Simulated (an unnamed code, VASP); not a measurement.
# TlCl in two plane-wave programs, part 2 of 2

Wanted: the spread between two codes on one cell, functional and k mesh.  The cell comes out of the VASP series on this material, whose earlier steps may have relaxed, scaled or displaced it; both programs get it as it stands.

VASP 6.6.1 and the unnamed code.

So far. Step 3 (unnamed code: single point, LDA): The run ends at a pressure of -3.16 GPa. Step 6 (unnamed code: single point, LDA, spin-orbit coupling): The run ends at a pressure of -3.35 GPa.

## Step 7: VASP: single point, LDA, spin-orbit coupling

Level of this step: LDA, spin-orbit coupling; plane waves and PAW (Tl_d, Cl) (VASP).

The same cell, functional (in two slightly different forms), mesh and smearing now go to VASP, with its own data sets and cutoff.

INCAR

```
SYSTEM = TlCl
PREC = Accurate
ENCUT = 400
EDIFF = 1E-08
NELM = 100
ISMEAR = 0
SIGMA = 0.02
LREAL = .FALSE.
ALGO = Normal
GGA = CA
LNONCOLLINEAR = .TRUE.
MAGMOM = 0 0 0 0 0 0
NBANDS = 32
GGA_COMPAT = .FALSE.
LASPH = .TRUE.
LSORBIT = .TRUE.
LORBIT = 11
LWAVE = .FALSE.
LCHARG = .FALSE.
KPAR = 4
```

POSCAR

```
TlCl
1.0
    3.8340000000      0.0000000000      0.0000000000
    0.0000000000      3.8340000000      0.0000000000
    0.0000000000      0.0000000000      3.8340000000
Tl Cl
1 1
Direct
    0.0000000000      0.0000000000      0.0000000000
    0.5000000000      0.5000000000      0.5000000000
```

KPOINTS

```
Automatic mesh
0
Gamma
8 8 8
0 0 0
```

KPOINTS_OPT

```
points round the band edges
26
Reciprocal
  0.5000000000   0.0000000000   0.0000000000 1
  0.5000000000   0.5000000000   0.5000000000 1
  0.4951183996   0.0000000000   0.0000000000 1
  0.5048816004   0.0000000000   0.0000000000 1
  0.5000000000  -0.0048816004   0.0000000000 1
  0.5000000000   0.0048816004   0.0000000000 1
  0.5000000000   0.0000000000  -0.0048816004 1
  0.5000000000   0.0000000000   0.0048816004 1
  0.4816939984   0.0000000000   0.0000000000 1
  0.5183060016   0.0000000000   0.0000000000 1
  0.5000000000  -0.0183060016   0.0000000000 1
  0.5000000000   0.0183060016   0.0000000000 1
  0.5000000000   0.0000000000  -0.0183060016 1
  0.5000000000   0.0000000000   0.0183060016 1
  0.4951183996   0.5000000000   0.5000000000 1
  0.5048816004   0.5000000000   0.5000000000 1
  0.5000000000   0.4951183996   0.5000000000 1
  0.5000000000   0.5048816004   0.5000000000 1
  0.5000000000   0.5000000000   0.4951183996 1
  0.5000000000   0.5000000000   0.5048816004 1
  0.4816939984   0.5000000000   0.5000000000 1
  0.5183060016   0.5000000000   0.5000000000 1
  0.5000000000   0.4816939984   0.5000000000 1
  0.5000000000   0.5183060016   0.5000000000 1
  0.5000000000   0.5000000000   0.4816939984 1
  0.5000000000   0.5000000000   0.5183060016 1
```

Potentials, in the order of the species: Tl_d and Cl (LDA family, release 64).

On the command line:

```
$ mpirun -np 4 vasp_ncl
```

Numbers of over 12 decimals in the logs are rounded to 6 here.

The log of the run:

```text
[... set-up lines as in an earlier step ...]
 entering main loop
       N       E                     dE             d eps       ncg     rms          rms(c)
DAV:   1     0.990519178342E+02    0.99052E+02   -0.85335E+03  2304   0.905E+02
DAV:   2    -0.238103763606E+01   -0.10143E+03   -0.97284E+02  2648   0.231E+02
DAV:   3    -0.744141362553E+01   -0.50604E+01   -0.50352E+01  2696   0.454E+01
DAV:   4    -0.748591209453E+01   -0.44498E-01   -0.44492E-01  2544   0.504E+00
[...]
DAV:  13    -0.713004197130E+01   -0.22326E-06   -0.22313E-06  2488   0.721E-03    0.799E-03
DAV:  14    -0.713004195004E+01    0.21258E-07   -0.13899E-07  2600   0.291E-03    0.794E-04
DAV:  15    -0.713004194929E+01    0.75374E-09   -0.41566E-09  1648   0.493E-04
   1 F= -.71300419E+01 E0= -.71300419E+01  d E =-.842518E-17  mag=     0.0000    -0.0000     0.0000
 Start KPOINTS_OPT (optional k-point list driver)
k-point batch [1-26\26]
       N       E                     dE             ncg
DAV:   1     0.399680747156E+03   -0.14066E+05     1688
DAV:   2    -0.218622632749E+04   -0.25859E+04     1944
DAV:   3    -0.230604105960E+04   -0.11981E+03     2048
DAV:   4    -0.230710782838E+04   -0.10668E+01     1872
DAV:   5    -0.230712263591E+04   -0.14808E-01     1984
DAV:   6    -0.230712294955E+04   -0.31364E-03     1896
DAV:   7    -0.230712295750E+04   -0.79508E-05     1976
DAV:   8    -0.230712295773E+04   -0.22350E-06     1896
DAV:   9    -0.230712295773E+04   -0.54633E-08     1536
```

OUTCAR, selected parts (step 7):

```text
  Total       -1.1739516     -1.1739516     -1.1739516      0.0000000     -0.0000000      0.0000000
  in kB      -33.3737063    -33.3737063    -33.3737063      0.0000000     -0.0000000      0.0000000
  external PRESSURE =     -33.3737063 kB  Pullay stress =       0.0000000 kB

  FREE ENERGIE OF THE ION-ELECTRON SYSTEM (eV)
  ---------------------------------------------------
  free  energy   TOTEN  =        -7.1300419493 eV

  energy  without entropy=       -7.1300419493  energy(sigma->0) =       -7.13004195

 magnetization (x)
# of ion       s       p       d       tot
------------------------------------------
    1        0.000  -0.000   0.000   0.000
    2       -0.000   0.000   0.000   0.000
--------------------------------------------------
tot          0.000   0.000   0.000   0.000

 magnetization (y)
# of ion       s       p       d       tot
------------------------------------------
    1        0.000  -0.000   0.000   0.000
    2       -0.000   0.000   0.000   0.000
--------------------------------------------------
tot          0.000   0.000   0.000   0.000

 magnetization (z)
# of ion       s       p       d       tot
------------------------------------------
    1        0.000  -0.000   0.000   0.000
    2       -0.000   0.000   0.000   0.000
--------------------------------------------------
tot          0.000  -0.000   0.000   0.000

[... 2 parts as in an earlier step ...]

[... 2 further parts left out ...]
[key lines of the parts left out:]
E-fermi :   2.5707
```

The run ends at a pressure of -3.34 GPa.

## Step 8: Differences

What differs besides the data sets and the points named for the pairs above, as far as they apply: spin-orbit coupling enters by fully relativistic files in the unnamed code and inside the spheres in VASP. Total energies have different zeros and are not compared.

Compared:

| quantity | unnamed code | VASP | difference |
| --- | --- | --- | --- |
| pressure (GPa) | -3.35 | -3.34 | -0.01 |
| gap on the k mesh (eV) | 1.404 | 1.492 | -0.088 |

The unnamed code's pressure holds a Pulay correction of 0.02 GPa; VASP's holds none.

## Step 9: Further runs

The difference is large enough to ask for its cause, so further runs change the set-up of one program at a time, as the table lists.

| run | difference in gap on the k mesh (eV) |
| --- | --- |
| as above | -0.088 |
| cores kept as stored, as VASP does, whose cores stay as stored | -0.092 |
| unnamed code's larger PAW set (cutoff 900 eV) | -0.084 |

Wall times of the further runs, in the table's order: the unnamed code 8.5 s and the unnamed code 20 s, on 2 threads of Arm Neoverse V1, shared host.

## Step 10: unnamed code: band structure, LDA

The same path points are solved in both programs, so levels can be compared one by one. The cell compared in this pair holds 57.21 Å³, against 56.36 Å³ for the pair before.

The cell comes out of the VASP series on this material, whose earlier steps may have relaxed, scaled or displaced it; both programs get it as it stands.

input.yaml

```yaml
crystal:
  lattice:
    - [3.85317, 0.0, 0.0]
    - [0.0, 3.85317, 0.0]
    - [0.0, 0.0, 3.85317]
  atoms:
    - { symbol: Tl, position: [0.0, 0.0, 0.0] }
    - { symbol: Cl, position: [0.5, 0.5, 0.5] }
hamiltonian:
  xc: lda
  pseudopotentials: { kind: paw }
kpoints:
  mp_grid: { grid: [8, 8, 8] }
  band_path:
    path:
      - [0.0, 0.0, 0.0]
      - [0.0, 0.1, 0.0]
      - [0.0, 0.2, 0.0]
      - [0.0, 0.3, 0.0]
      - [0.0, 0.43333, 0.0]
      - [0.0, 0.5, 0.0]
      - [0.1, 0.5, 0.0]
      - [0.2, 0.5, 0.0]
      - [0.33333, 0.5, 0.0]
      - [0.43333, 0.5, 0.0]
      - [0.5, 0.5, 0.0]
      - [0.36667, 0.36667, 0.0]
      - [0.26667, 0.26667, 0.0]
      - [0.16667, 0.16667, 0.0]
      - [0.06667, 0.06667, 0.0]
      - [0.03333, 0.03333, 0.03333]
      - [0.13333, 0.13333, 0.13333]
      - [0.23333, 0.23333, 0.23333]
      - [0.33333, 0.33333, 0.33333]
      - [0.46667, 0.46667, 0.46667]
      - [0.46667, 0.5, 0.46667]
      - [0.36667, 0.5, 0.36667]
      - [0.23333, 0.5, 0.23333]
      - [0.13333, 0.5, 0.13333]
      - [0.03333, 0.5, 0.03333]
      - [0.5, 0.5, 0.03333]
      - [0.5, 0.5, 0.16667]
      - [0.5, 0.5, 0.26667]
      - [0.5, 0.5, 0.36667]
      - [0.5, 0.5, 0.5]
    npoints: 1
scf:
  occupations: { method: gaussian, width: 0.02 }
  n_extra_bands: 7
output:
  forces: true
  stress: true
  eigenvalues: true
  write_density: true
  write_potential: true
  elf: true
  volumetric_format: npy
```

On the command line:

```
$ dft run input.yaml --threads 2 --pin off --max-ram 4608MiB --backend cpu --events-out ev --progress --plain --runs-dir out
```

The log of the run:

```text
[...]
Crystal: 2 atoms, lattice volume = 57.208 Å³
Basis set: ecut = 420 eV, 1141 PW (Γ)
Bands: 17, of which v1, the nominal top of the filled ones, is band 10 counted from 1 (9 counted from 0)
Symmetry: 48 space group operations
[...]
k-points: 35 of 512
[...]
k-point 0: bands = [... 6 lower, 0.0068, 3.2284, 3.2284, 3.2284, 12.2713, 12.2713, 12.2713, 12.3034, ... 3 higher]
  k-point 1: bands = [... 6 lower, -0.1195, 3.2885, 3.2885, 3.3361, 10.7203, 12.0922, 12.0922, 12.3986, ... 3 higher]
  k-point 2: bands = [... 6 lower, -0.4138, 3.4390, 3.4390, 3.6763, 8.9262, 11.6577, 11.6577, 12.6696, ... 3 higher]
  k-point 34: bands = [... 6 lower, 2.3745, 2.7368, 2.7368, 2.7368, 7.0578, 7.0578, 7.0578, 17.1888, ... 3 higher]
[key lines of the parts left out:]
SCF converged after 6 iterations
Free energy (F): -12192.371006 eV
Fermi energy:    5.620235 eV
P = ⅓ Tr σ = -3.4476 GPa (-34.476 kbar)
```

Run time: 1.8 s. Hardware: 2 threads of Arm Neoverse V1, shared host; peak memory 0.31 GiB; 3.4 s of CPU time.

## Step 11: VASP: band structure, LDA

The same cell, functional (in two slightly different forms), mesh and smearing now go to VASP, with its own data sets and cutoff.

INCAR

```
SYSTEM = TlCl
PREC = Accurate
ENCUT = 400
EDIFF = 1E-06
NELM = 100
ISMEAR = 0
SIGMA = 0.02
LREAL = .FALSE.
ALGO = Normal
GGA = CA
NBANDS = 22
LORBIT = 11
LWAVE = .FALSE.
LCHARG = .FALSE.
KPAR = 4
ISIF = 2
```

POSCAR

```
TlCl
1.0
    3.8531700000      0.0000000000      0.0000000000
    0.0000000000      3.8531700000      0.0000000000
    0.0000000000      0.0000000000      3.8531700000
Tl Cl
1 1
Direct
    0.0000000000      0.0000000000      0.0000000000
    0.5000000000      0.5000000000      0.5000000000
```

KPOINTS is that of step 7.

KPOINTS_OPT

```
Line mode
16
Line-mode
Reciprocal
  0.00000000   0.00000000   0.00000000 GAMMA
  0.00000000   0.50000000   0.00000000 X

  0.00000000   0.50000000   0.00000000 X
  0.50000000   0.50000000   0.00000000 M

  0.50000000   0.50000000   0.00000000 M
  0.00000000   0.00000000   0.00000000 GAMMA

  0.00000000   0.00000000   0.00000000 GAMMA
  0.50000000   0.50000000   0.50000000 R

  0.50000000   0.50000000   0.50000000 R
  0.00000000   0.50000000   0.00000000 X

  0.50000000   0.50000000   0.00000000 M
  0.50000000   0.50000000   0.50000000 R
```

On the command line:

```
$ mpirun -np 4 vasp_std
```

The log of the run:

```text
[... set-up lines as in an earlier step ...]
 entering main loop
       N       E                     dE             d eps       ncg     rms          rms(c)
DAV:   1     0.882060344839E+02    0.88206E+02   -0.82093E+03  1588   0.642E+02
DAV:   2    -0.395215126822E+01   -0.92158E+02   -0.88772E+02  1888   0.182E+02
DAV:   3    -0.728149766314E+01   -0.33293E+01   -0.33157E+01  1896   0.296E+01
DAV:   4    -0.730584494004E+01   -0.24347E-01   -0.24345E-01  1712   0.302E+00
[...]
DAV:  10    -0.692635612650E+01    0.10460E-03   -0.48374E-04  1738   0.800E-02    0.194E-02
DAV:  11    -0.692635417222E+01    0.19543E-05   -0.23870E-05  1878   0.199E-02    0.237E-02
DAV:  12    -0.692635410189E+01    0.70336E-07   -0.16172E-06  1600   0.588E-03
   1 F= -.69263541E+01 E0= -.69263541E+01  d E =-.428517E-26
 Start KPOINTS_OPT (optional k-point list driver)
k-point batch [1-35\96]
       N       E                     dE             ncg
DAV:   1    -0.125382377541E+03   -0.13004E+05     1660
DAV:   2    -0.323836994718E+04   -0.31130E+04     1834
DAV:   3    -0.334921138049E+04   -0.11084E+03     1830
DAV:   4    -0.335000470664E+04   -0.79333E+00     1868
DAV:   5    -0.335001484096E+04   -0.10134E-01     1948
DAV:   6    -0.335001502120E+04   -0.18024E-03     1780
DAV:   7    -0.335001502520E+04   -0.40011E-05     1960
DAV:   8    -0.335001502532E+04   -0.12136E-06     1264
[...]
k-point batch [71-96\96]
       N       E                     dE             ncg
DAV:   1     0.638125978359E+04   -0.15533E+05     1232
DAV:   2     0.406896502571E+04   -0.23123E+04     1410
DAV:   3     0.399611436137E+04   -0.72851E+02     1426
DAV:   4     0.399559241397E+04   -0.52195E+00     1318
DAV:   5     0.399558521609E+04   -0.71979E-02     1382
DAV:   6     0.399558507486E+04   -0.14124E-03     1320
DAV:   7     0.399558507158E+04   -0.32822E-05     1340
DAV:   8     0.399558507147E+04   -0.10896E-06      956
```

OUTCAR, selected parts (step 11):

```text
  Total       -1.2528954     -1.2528954     -1.2528954      0.0000000      0.0000000      0.0000000
  in kB      -35.0889910    -35.0889910    -35.0889910      0.0000000      0.0000000      0.0000000
  external PRESSURE =     -35.0889910 kB  Pullay stress =       0.0000000 kB

 POSITION                                       TOTAL-FORCE (eV/Angst)
 -----------------------------------------------------------------------------------
      0.00000      0.00000      0.00000         0.000000      0.000000      0.000000
      1.92658      1.92658      1.92658         0.000000      0.000000      0.000000
 -----------------------------------------------------------------------------------
    total drift:                               -0.000000      0.000000      0.000000

  FREE ENERGIE OF THE ION-ELECTRON SYSTEM (eV)
  ---------------------------------------------------
  free  energy   TOTEN  =        -6.9263541019 eV

  energy  without entropy=       -6.9263541019  energy(sigma->0) =       -6.92635410

[... 3 further parts left out ...]
[key lines of the parts left out:]
E-fermi :   2.4495
```

The run ends at a pressure of -3.51 GPa.

## Step 12: Differences

Compared:

| quantity | unnamed code | VASP | difference |
| --- | --- | --- | --- |
| pressure (GPa) | -3.45 | -3.51 | +0.06 |
| gap over the path points (eV) | 1.899 | 1.878 | +0.021 |

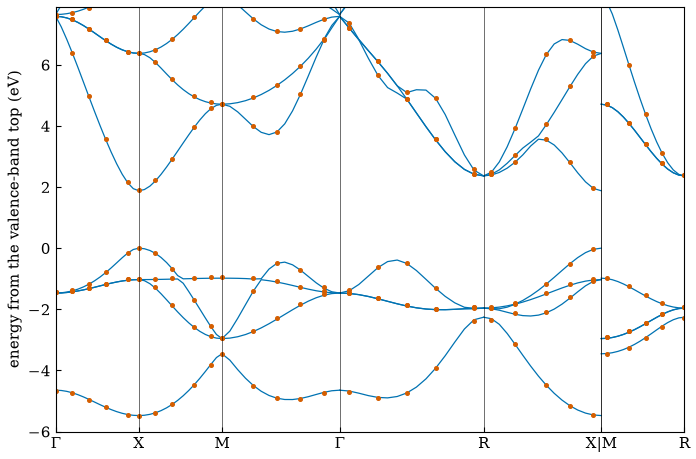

Bands from VASP (lines) and levels from the unnamed code (dots). Dots without a line are higher empty bands that the VASP plot leaves out.

Levels at points of the path, from each program's valence-band top (eV; 4 filled, then empty):

| k (reciprocal lattice) | unnamed code | VASP |
| --- | --- | --- |
| 0.000 0.000 0.000 | -4.66 -1.44 -1.44 -1.44 7.60 7.60 7.60 | -4.65 -1.47 -1.47 -1.47 7.58 7.58 7.58 |
| 0.000 0.100 0.000 | -4.75 -1.40 -1.40 -1.37 6.40 7.48 7.48 | -4.73 -1.43 -1.43 -1.40 6.39 7.47 7.47 |
| 0.000 0.200 0.000 | -4.96 -1.30 -1.30 -1.16 4.97 7.18 7.18 | -4.95 -1.32 -1.32 -1.18 4.95 7.17 7.17 |
| 0.000 0.300 0.000 | -5.21 -1.16 -1.16 -0.79 3.58 6.80 6.80 | -5.21 -1.19 -1.19 -0.80 3.57 6.79 6.79 |
| 0.000 0.433 0.000 | -5.44 -1.02 -1.02 -0.16 2.16 6.43 6.43 | -5.44 -1.05 -1.05 -0.16 2.14 6.43 6.43 |
| 0.000 0.500 0.000 | -5.48 -1.00 -1.00 0.00 1.90 6.38 6.38 | -5.48 -1.03 -1.03 0.00 1.88 6.37 6.37 |
| 0.100 0.500 0.000 | -5.38 -1.29 -1.00 -0.17 2.22 6.08 6.50 | -5.39 -1.31 -1.02 -0.17 2.20 6.07 6.49 |
| 0.200 0.500 0.000 | -5.11 -1.86 -0.99 -0.67 2.93 5.53 6.83 | -5.11 -1.89 -1.01 -0.67 2.91 5.51 6.83 |
| 0.333 0.500 0.000 | -4.47 -2.57 -1.70 -0.97 3.98 4.97 7.55 | -4.47 -2.59 -1.70 -0.99 3.96 4.95 7.55 |
| 0.433 0.500 0.000 | -3.81 -2.87 -2.56 -0.96 4.59 4.77 8.09 | -3.80 -2.90 -2.57 -0.98 4.57 4.75 8.08 |

Among the levels compared (up to four filled and three empty ones at each point), filled levels agree within 36 meV and empty ones within 22 meV. The unnamed code's pressure holds a Pulay correction of 0.02 GPa; VASP's holds none.

## Step 13: What came out

| Property | Result |
| --- | --- |
| difference in gap on the k mesh (single point, LDA) | 0.021 eV |
| difference in gap on the k mesh (single point, LDA, spin-orbit coupling) | -0.088 eV |
| difference in gap over the path points (band structure, LDA) | 0.021 eV |

**Reading.** The difference in gap on the k mesh is -0.088 eV (single point, LDA, spin-orbit coupling), beyond the 0.08 eV picked in this series as the mark of a large difference. For single point, LDA: no further run halves the difference in gap on the k mesh; only the unnamed code's side was varied. The all-electron run, which needs no data set, lies 0.020 eV from VASP and 9.9e-4 eV from the unnamed code's PAW result, so it sides with the unnamed code. For single point, LDA, spin-orbit coupling: no further run halves the difference in gap on the k mesh; only the unnamed code's side was varied. 3 further runs on this material are not shown. How closely two codes agree says nothing of how well the functional describes the real material.

[Lines on the potential files, build, host, timing and source positions are cut from VASP's logs without a mark.]

[Logs are printed without paths, hosts, clocks, repeated set-up lines and the standing remarks that a program may print on its own settings, such as how far it seeks lower states.]

[Hosts, paths, dates, database ids (printed as entryN), source tags and the programs' standing remarks are cut or masked in the printed files.]
